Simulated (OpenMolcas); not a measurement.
## Multiconfigurational calculation for Sn

Sn. Computed at this level: state-averaged SS-CASPT2, IPEA shift 0, imaginary shift 0.1 hartree, closed shells 4d 5s correlated, active space 2 electrons in the shell 5p, basis ANO-R1, X2C scalar Hamiltonian, spin-orbit coupling by RASSI with atomic mean-field integrals (OpenMolcas).

### Input file
```
&GATEWAY
Coord
1

Sn 0.0 0.0 0.0
Basis=ANO-R1
Group=XYZ
NoMove
AngMom=0.0 0.0 0.0
AMFI
&SEWARD
&RASSCF
FileOrb=start.orb
Symmetry=1
Spin=3
nActEl=2 0 0
Inactive=15 9
Ras2=0 3
CIRoot=3 3 1
SDav=3
CIMx=300
Iter=120 100
PrWF=0.3
OrbListing=Nothing
MaxOrb=0
Atom
>>> COPY $Project.JobIph JOB001
&RASSCF
FileOrb=start.orb
Symmetry=1
Spin=1
nActEl=2 0 0
Inactive=15 9
Ras2=0 3
CIRoot=6 6 1
SDav=6
CIMx=300
Iter=120 100
PrWF=0.3
OrbListing=Nothing
MaxOrb=0
Atom
>>> COPY $Project.JobIph JOB002
&RASSI
NrOfJobIphs=2 3 6
1 2 3
1 2 3 4 5 6
IphNames
JOB001
JOB002
EJob
SpinOrbit
DIPRint=1.0
SOCoupling=1000.0
Subsets=2
MEES
Property=10
'ANGMOM' 1 'ANGMOM' 2 'ANGMOM' 3 'MLTPL  1' 1 'MLTPL  1' 2 'MLTPL  1' 3
'AMFI' 1 'AMFI' 2 'AMFI' 3 'MLTPL  2' 6
SOProperty=3
'ANGMOM' 1 'ANGMOM' 2 'ANGMOM' 3
>>> COPY JOB001 $Project.JobIph
&CASPT2
Multistate=3 1 2 3
Frozen=9 9
IPEA=0.0
Imaginary=0.1
MaxIter=60
WThr=0.0 0.3 0.05
PrWF=0.5
NoMix
>>> COPY JOB002 $Project.JobIph
&CASPT2
Multistate=6 1 2 3 4 5 6
Frozen=9 9
IPEA=0.0
Imaginary=0.1
MaxIter=60
WThr=0.0 0.3 0.05
PrWF=0.5
NoMix
```

The file start.orb holds starting orbitals from an earlier step. A driver script formed the levels outside the program, from RASSI's spin-orbit matrix and the CASPT2 energies (for multi-state variants, the effective Hamiltonian), averaged over the components of each term or state. The log and the time are those of the CASPT2 step.

Launched with:
```bash
OMP_NUM_THREADS=1 MOLCAS_MEM=1689 MOLCAS_PROJECT=a pymolcas a.inp > a.log  # once for each step of the input, in one work folder
```

### Log (extracts)
```
--- CASPT2 ---
Orbital specifications:
      -----------------------

      Symmetry species                           1   2
                                                ag  au
      Frozen orbitals                            9   9
      Inactive orbitals                          6   0
      Active orbitals                            0   3
      Secondary orbitals                         6  10
      Deleted orbitals                           0   0
      Number of basis functions                 21  22
Type of calculation                        MS-CASPT2
      Fock operator                              state-specific
      IPEA shift                                 0.00
      Real shift                                 0.00
      Imaginary shift                            0.10
      The input orbitals will be transformed to quasi-canonical
Reference energy:       -6173.8211766419
      E2 (Non-variational):      -0.3768599172
      Shift correction:          -0.0002572723
      E2 (Variational):          -0.3771171895
      Total energy:           -6174.1982938314
      Residual norm:              0.0000003749
      Reference weight:           0.92396
      Contributions to the CASPT2 correlation energy
      Active & Virtual Only:         -0.0022824057
      One Inactive Excited:          -0.0443853722
      Two Inactive Excited:          -0.3301921394
Reference energy:       -6173.8211766419
      E2 (Non-variational):      -0.3768599172
      Shift correction:          -0.0002572723
      E2 (Variational):          -0.3771171895
      Total energy:           -6174.1982938314
      Residual norm:              0.0000003749
      Reference weight:           0.92396
      Contributions to the CASPT2 correlation energy
      Active & Virtual Only:         -0.0022824057
      One Inactive Excited:          -0.0443853722
      Two Inactive Excited:          -0.3301921394
::    CASPT2 Root  1     Total energy:  -6174.19829383
::    CASPT2 Root  2     Total energy:  -6174.19829383
::    CASPT2 Root  3     Total energy:  -6174.19829383
::    MS-CASPT2 Root  1     Total energy:  -6174.19829383
::    MS-CASPT2 Root  2     Total energy:  -6174.19829383
::    MS-CASPT2 Root  3     Total energy:  -6174.19829383
--- CASPT2 ---
Orbital specifications:
      -----------------------

      Symmetry species                           1   2
                                                ag  au
      Frozen orbitals                            9   9
      Inactive orbitals                          6   0
      Active orbitals                            0   3
      Secondary orbitals                         6  10
      Deleted orbitals                           0   0
      Number of basis functions                 21  22
Type of calculation                        MS-CASPT2
      Fock operator                              state-specific
      IPEA shift                                 0.00
      Real shift                                 0.00
      Imaginary shift                            0.10
      The input orbitals will be transformed to quasi-canonical
Reference energy:       -6173.7850545872
      E2 (Non-variational):      -0.3780481241
      Shift correction:          -0.0002645689
      E2 (Variational):          -0.3783126930
      Total energy:           -6174.1633672802
      Residual norm:              0.0000002157
      Reference weight:           0.92308
      Contributions to the CASPT2 correlation energy
      Active & Virtual Only:         -0.0030893828
      One Inactive Excited:          -0.0440377379
      Two Inactive Excited:          -0.3309210034
Reference energy:       -6173.7850545872
      E2 (Non-variational):      -0.3780472939
      Shift correction:          -0.0002654165
      E2 (Variational):          -0.3783127104
      Total energy:           -6174.1633672976
      Residual norm:              0.0000001968
      Reference weight:           0.92307
      Contributions to the CASPT2 correlation energy
      Active & Virtual Only:         -0.0030894561
      One Inactive Excited:          -0.0440321637
      Two Inactive Excited:          -0.3309256741
::    CASPT2 Root  1     Total energy:  -6174.16336728
::    CASPT2 Root  2     Total energy:  -6174.16336730
::    CASPT2 Root  3     Total energy:  -6174.16336729
::    CASPT2 Root  4     Total energy:  -6174.16336745
::    CASPT2 Root  5     Total energy:  -6174.16336792
::    CASPT2 Root  6     Total energy:  -6174.11884322
::    MS-CASPT2 Root  1     Total energy:  -6174.16345255
::    MS-CASPT2 Root  2     Total energy:  -6174.16341749
::    MS-CASPT2 Root  3     Total energy:  -6174.16336204
::    MS-CASPT2 Root  4     Total energy:  -6174.16334161
::    MS-CASPT2 Root  5     Total energy:  -6174.16328421
::    MS-CASPT2 Root  6     Total energy:  -6174.11882256
```

### Spin-orbit levels, grouped by J and assigned

```
Configuration  Level  E (cm⁻¹)  LS purity (%)  Landé g
          5p²    ³P₀         0             98        –
          5p²    ³P₁     1,331            100    1.501
          5p²    ³P₂     3,007             96    1.483
          5p²    ¹D₂    10,220             96    1.018
          5p²    ¹S₀    20,100             98        –
```

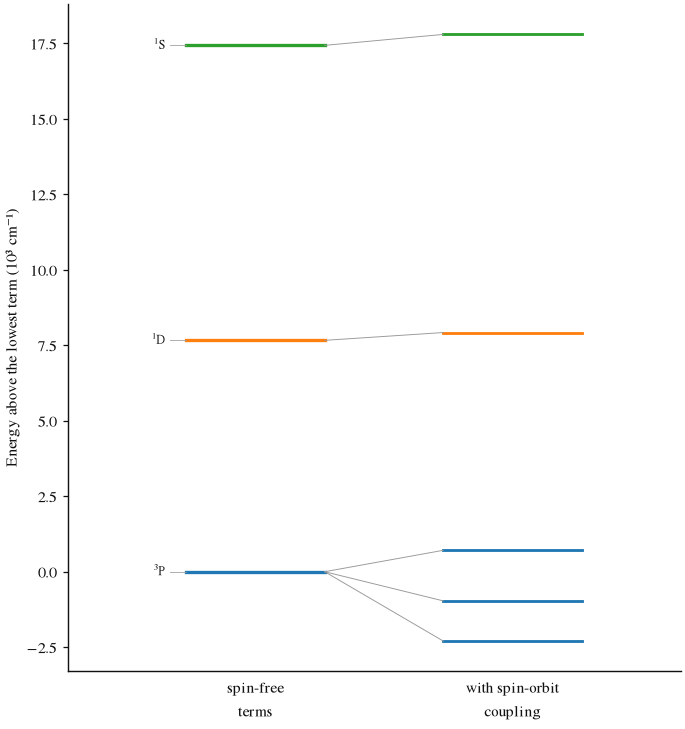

*Terms of neutral tin without and with spin-orbit coupling; the J values are left off.*

³P (at 0) splits over 3,010 cm⁻¹ into J = 0, 1, 2 from the bottom up (normal); ¹D (at 7,670 cm⁻¹) gives the one level J = 2; ¹S (at 17,400 cm⁻¹) gives the one level J = 0. The ground level lies 2,300 cm⁻¹ below the lowest term.

### Key numbers

- outcome: converged
- lowest level: 5p² ³P₀
- first excited level: 5p² ³P₁, 1,331 cm⁻¹ (measured: 1,692)
- energy of the lowest spin-free term: −6174.19829 hartree
- energy of the lowest spin-orbit level: −6174.20876 hartree
- CASPT2 correlation energy: −0.3771 hartree
- largest spread among components of a term: 0.1 cm⁻¹
- lowest reference weight: 0.911
- hardware: 1 CPU thread, shared host
- wall time: 0.98 s

### Remarks

The run is of multi-state type; this report uses its single-state energies. Limits: closed s shell leaves the highest p terms too high.
